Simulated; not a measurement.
# How the atoms sit in CuRh₂S₄

Ferrorhodsite (CuRh₂S₄), cubic, space group Fd3̄m (No. 227), with a = 9.804 Å. Cell and atoms were relaxed with r²SCAN.

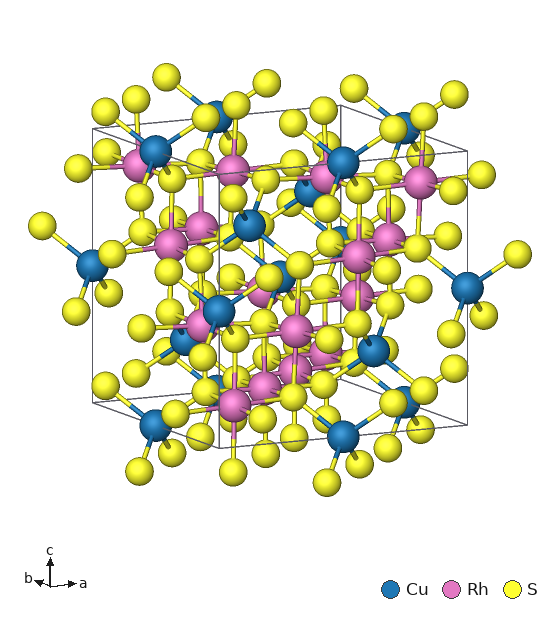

Thin lines mark the conventional cell. Atoms beyond the cell are drawn where they complete the neighbours of those inside.

**By how many S atoms is Cu surrounded, and in which shape?** Four S, at the corners of a regular tetrahedron, 2.27 Å away.

**By how many S atoms is Rh surrounded, and in which shape?** Six S, at the corners of an octahedron, 2.37 Å away.

**And seen from S: to which atoms is it bound?** To one Cu and three Rh.

Cost of the run (cell relaxation, r2SCAN, CuRh2S4, 14 atoms, k-mesh 6×6×6, cutoff 500 eV): 29 s of wall time on 8 threads of Intel Xeon at 2.60GHz (Ice Lake), shared host.
